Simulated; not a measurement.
# H_i (bond centre, by S) (+1) in a 54-atom cell of MgS (Fm-3m), part 2 of 2

Aim: the structure, spin and electronic states of H_i (bond centre, by S) in MgS (Fm-3m) with charge +1. The model is a cell of 54 host atoms with 1 H put in.

Plane-wave PAW DFT, PBEsol; relaxation and single points of a defect supercell at fixed charge in a uniform background.

So far: The structure; Geometry, PBEsol.

### Step 3. Levels and charges at this geometry

Level of this step: plane-wave PAW DFT, PBEsol; single point of a charged defect supercell on the structure relaxed with PBEsol.

The relaxed structure is kept and the sampling changed to a 2×2×2 shifted mesh. This run also reports how far each state near the gap is spread.

The sampling is now a 2×2×2 shifted mesh.

qp1.point/input.yaml

```yaml
crystal:
  checkpoint: "../qp1.relax_smeared.run"
  host: checkpoint
total_charge: 1
basis:
  ecutwfc: 420
  xc_grid: 2
hamiltonian:
  xc: pbesol
kpoints:
  mp_grid: { grid: [2, 2, 2], shift: [0.5, 0.5, 0.5] }
scf:
  occupations: { method: fermi_dirac, width: 0.01 }
  max_iter: 80
output:
  forces: true
  eigenvalues: true
  charged_corrections:
    epsilon: 5.53
    static_epsilon: 14.81
    defect_position: [0.416667, 0.583333, 0.583333]
  eigenstates: { localisation: true }
  populations: true
  band_densities: [{ bands: [v1, v1] }, { bands: [c1, c1] }]
  write_density: true
  write_potential: true
  volumetric_format: npy
  elf: true
checkpoint:
  read: "../qp1.relax_smeared.run"
  write: "../qp1.point.run"
  compress: false
  write_wavefunctions: false
  write_every: 100000
```

Started as:

```
> dft run input.yaml --threads 4 --pin off --max-ram 7536MiB --backend cpu --events-out ev --progress --plain --runs-dir out
```

Numbers of over 12 decimals in the logs are rounded to 6 here.

What it wrote:

```text
[...]
Warning: at least one further symmetry operation maps every atom of the structure, as the run holds it, onto an atom to within 2.53e-5 (fractional), and is not used: no operation is sought that the atoms, as the run holds them, miss by more than 2.00e-5, [...]
crystal.checkpoint: the structure is that of <dir>, a `relax` run, at its step 12: its result, under pbesol at a charge of 1 e; 55 atoms read, 0 with a starting moment; crystal.structure_sha256 for this input is
[...]
Crystal: 55 atoms, lattice volume = 939.229 Å³
Basis set: ecut = 420 eV, 18197 PW (Γ), exchange–correlation on 150×150×150 points (8 copies of the dense FFT grid, shifted against one another)
Bands: 271, of which v1, the nominal top of the filled ones, is band 216 counted from 1 (215 counted from 0)
Symmetry: 1 space group operations
[...]
k-points: 4 of 8 (time reversal used)
[...]
iter 1 solved again at ethr=8.29e-5 eV; its pass at ethr=3.10e-3 eV (dr2=3.58e-1 eV) is discarded
[...]
SCF iter   7: F=-75619.955699 eV  HF=-75619.955699 eV  |F-HF|=9.98e-9  |Δ(HF+E_count)|=  9.60e-10  Δρ=8.48e-7  dr2=1.38e-8  ethr=2.31e-11  ⟨swp⟩=19.5  Hψ=8696  notcnv=0
SCF 1 converged in 7 iterations: F = -75619.955699 eV  dr2 = 1.38e-8
[...]
SCF converged after 7 iterations
Free energy (F): -75619.955699 eV
[...]
Internal energy: -75619.955699 eV  (E = F + TS)
E sigma→0 (E₀):  -75619.955699 eV
Fermi energy:    7.892264 eV
[...]
--- Forces (eV/Å), atoms counted from 1 ---
  atom   1  Mg     0.00206271    -0.00010085    -0.00165756
  atom   2  S     -0.01527039     0.03999914    -0.01550186
  [... 9 atoms left out ...]
  atom  12  S      0.19502866    -0.00029745    -0.19538838
  [... 3 atoms left out ...]
  atom  16  S     -0.01557274    -0.00636664    -0.03625590
  [... 11 atoms left out ...]
  atom  28  S     -0.32267117     0.00009858     0.32265284
  [... 1 atom left out ...]
  atom  30  S     -0.01591029     0.00443955    -0.03678869
  [... 2 atoms left out ...]
  atom  33  Mg     0.00190532     0.02923469    -0.00223423
  atom  34  S      0.00802775     0.00026283    -0.00531607
  atom  35  Mg    -0.00297946     0.00048944     0.02060213
  [... 11 atoms left out ...]
  atom  47  Mg     0.00233436    -0.02904959    -0.00167634
  [... 3 atoms left out ...]
  atom  51  Mg     0.01549785     0.00015725    -0.06466674
  [... 3 atoms left out ...]
  atom  55  H      0.09899356    -0.00005477    -0.09893959
  max |Σ_I F_I| component: 4.15e-6 eV/Å
--- Charged-cell corrections in eV (Makov–Payne, q = +1.000 e, ε = 5.530 of the electrons, 14.810 with the ions) ---
[...]
E_corr1          = +0.383983  (monopole, q²α_M/2εL)
  F Makov-Payne    = n/a  (the rows are of the electrons' constant alone; dft place-levels tells what screens the charge)
[...]
--- Band table (eV) ---
[...]
[... further k-points left out ...]
--- Löwdin populations: 55 sites ---
  site symbol       q [e]
     0     Mg      8.5491
     1      S      7.2748
  [... 9 atoms left out ...]
    11      S      7.1513
  [... 3 atoms left out ...]
    15      S      7.2751
  [... 11 atoms left out ...]
    27      S      6.8314
  [... 1 atom left out ...]
    29      S      7.2753
  [... 2 atoms left out ...]
    32     Mg      8.5591
    33      S      7.2759
    34     Mg      8.5498
  [... 11 atoms left out ...]
    46     Mg      8.5591
  [... 3 atoms left out ...]
    50     Mg      8.5584
  [... 3 atoms left out ...]
    54      H      0.9503
  spilling = 0.009536 (of n_electrons = 432.000000)
--- Band densities, each state counted as filled ---
  window                                       electrons  max residual (eV)  cut levels
  bands: [v1, v1]                               2.000000             3.4e-9           0
  bands: [c1, c1]                               2.000000             1.4e-4           0
```

Run time: 43 s. Hardware: 4 threads of Intel Xeon Platinum 8488C (Sapphire Rapids), shared host; peak memory 4.5 GiB.

Under PBEsol at a 2×2×2 shifted mesh the largest force component on this structure is 0.32 eV/Å, so it isn't at rest in these settings.

From eigenstates.tsv, first k-point; energies on the run's zero. The participation number counts the atoms that a state is spread over, of 55; bands count from 0.

| spin | band | energy (eV) | occupation | participation | largest share on | share |
| --- | --- | --- | --- | --- | --- | --- |
| both | 210 | 6.016 | 2.00 | 27.1 | S52 | 0.07 |
| both | 211 | 6.045 | 2.00 | 27.1 | S16 | 0.06 |
| both | 212 | 6.146 | 2.00 | 30.5 | S10 | 0.05 |
| both | 213 | 6.163 | 2.00 | 33.6 | S44 | 0.05 |
| both | 214 | 6.407 | 2.00 | 32.4 | S14 | 0.04 |
| both | 215 | 6.444 | 2.00 | 33.3 | S8 | 0.04 |
| both | 216 | 9.608 | 0.00 | 14.2 | S28 | 0.16 |
| both | 217 | 10.003 | 0.00 | 37.9 | Mg29 | 0.05 |
| both | 218 | 10.093 | 0.00 | 40.6 | Mg27 | 0.04 |
| both | 219 | 10.211 | 0.00 | 45.2 | Mg39 | 0.04 |
| both | 220 | 10.354 | 0.00 | 42.2 | Mg3 | 0.05 |

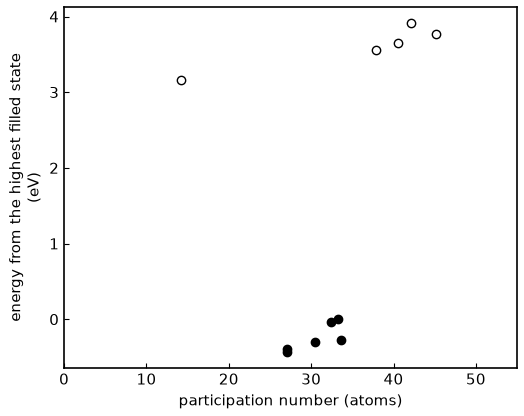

States next to the filling edge at the first k-point: energy against spread. Filled marks are occupied, open marks empty.

Under PBEsol at the first k-point of a 2×2×2 shifted mesh, the highest filled state is spread over 33 of 55 atoms, and the lowest empty one, 3.16 eV above it, is spread over 14 of 55 atoms.

Valence electrons by atom (Löwdin), nearest atoms first, with the excess over far atoms of the same element, which can also hold differences between inequivalent host sites (the log counts sites from 0):

| atom | distance from the centre (Å) | electrons | excess |
| --- | --- | --- | --- |
| H55 | 1.08 | 0.950 | - |
| S28 | 1.21 | 6.831 | -0.446 |
| Mg35 | 1.54 | 8.550 | -0.008 |
| S12 | 2.73 | 7.151 | -0.126 |
| S16 | 2.89 | 7.275 | -0.002 |
| S30 | 2.89 | 7.275 | -0.002 |
| Mg33 | 2.95 | 8.559 | 0.002 |
| Mg47 | 2.95 | 8.559 | 0.002 |

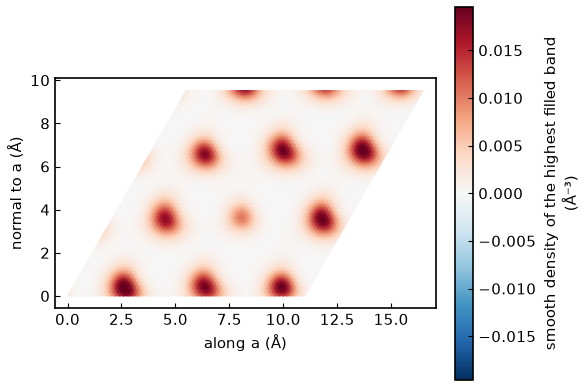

Smooth density of the highest filled band in the ac plane at fractional y = 0.583, through the centre.

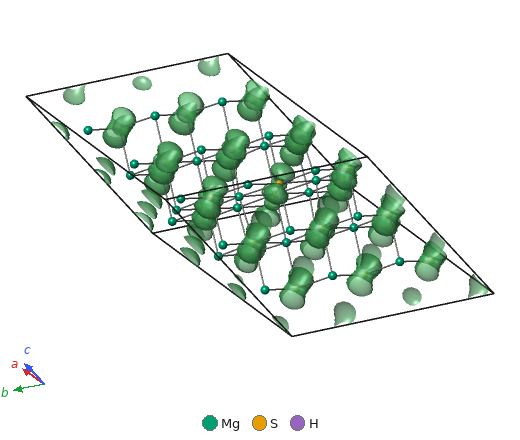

Surface of smooth density of the highest filled band = 0.0073 Å⁻³, which holds about 50 % of the integral of its size. H lies hidden behind other atoms in this view.

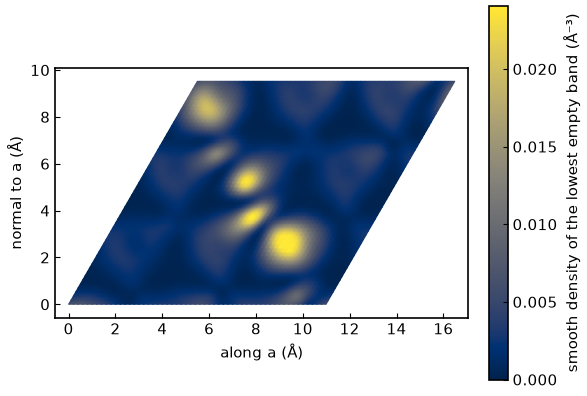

Smooth density of the lowest empty band in the ac plane at fractional y = 0.583, through the centre.

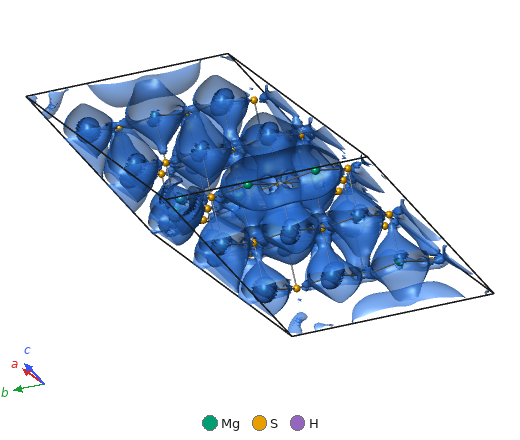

Surface of smooth density of the lowest empty band = 0.0021 Å⁻³, which holds about 70 % of the integral of its size. H lies hidden behind other atoms in this view.

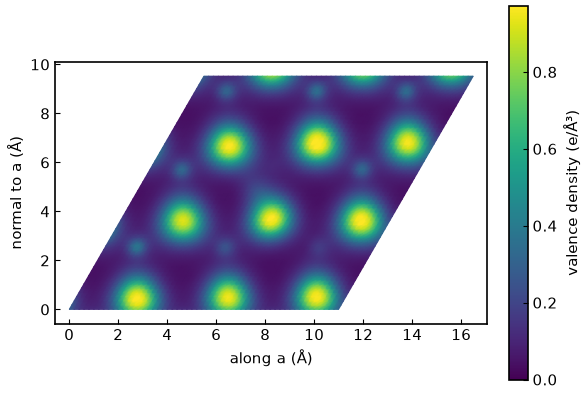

Valence density in the ac plane at fractional y = 0.583, through the centre. It is the smooth field of the valence electrons, not physical close to the nuclei.

From the caveats of place-levels on the PBEsol run of this state at a 2×2×2 shifted mesh, each cut to its opening words:

- charge +1: it parts from the run at its places by a charge that spreads by about 3.4 Å along one vector (1.6 Å or more is wide), by its potential at epsilon 5.53, taken [...]
- charge +1: its alignment with the host at atomic sites is doubtful: the cell is too small to show whether the defect's potential has decayed: take a larger one
- charge +1: the far atoms show a dipole or second moment of the defect's charge, for which the correction takes or leaves out 0.099 eV: further moments aren't read, and [...]

### Step 4. Results

```
charge                                                                 : +1
total moment                                                           : none, the run has no spin polarisation
energy gained in the first finished relaxation of this state as set up : 3.84 eV, from the start as set up
largest displacement from the places given at the start                : 1.09 Å
neighbours of H55                                                      : S 1.43, S 1.97, Mg 2.12, Mg 2.12, Mg 3.06, Mg 3.06 Å
highest filled state at the first k-point                              : spread over 33 of 55 atoms
lowest empty state at the first k-point                                : 3.16 eV above it, spread over 14 of 55 atoms
```

What this shows: At charge +1 the cell relaxes by 3.84 eV from its start (a figure that depends in part on that start) in its first finished relaxation; after the last one (PBEsol) atoms stand up to 1.09 Å from the places given at the start; at the first k-point the highest filled state is spread over 33 of 55 atoms and the lowest empty one lies 3.16 eV above it. place-levels (PBEsol) holds charge +1 at 0 μB. The energy fell by 3.839 eV from the randomly displaced start; against the sites as typed, H55 ends farthest off, by 1.09 Å, once the mean shift is taken out. H55 ends 1.08 Å from where it was put, so the defect's name tells the start alone. Against a neutral run at the same places, place-levels reads the difference in charge as wide (3.40 Å where it is widest against the cell, wide from 1.55 Å); the carrier so read can be that of either run. Limits: PBEsol makes the gap too small and tends to spread out bound carriers; force components of up to 0.32 eV/Å remain in a run at the final settings.

[Logs are printed without paths, hosts, clocks, repeated set-up lines and the standing remarks that a program may print on its own settings, such as how far it seeks lower states.]

[Hosts, paths, dates, database ids (printed as entryN), source tags and the programs' standing remarks are cut or masked in the printed files.]

[A defect's name tells the site on which it was built; relaxed atoms can leave that site.]

[For some hosts the program warned that the k-mesh of the response run may be too coarse for force constants and the static dielectric constant; such warnings are not shown here.]
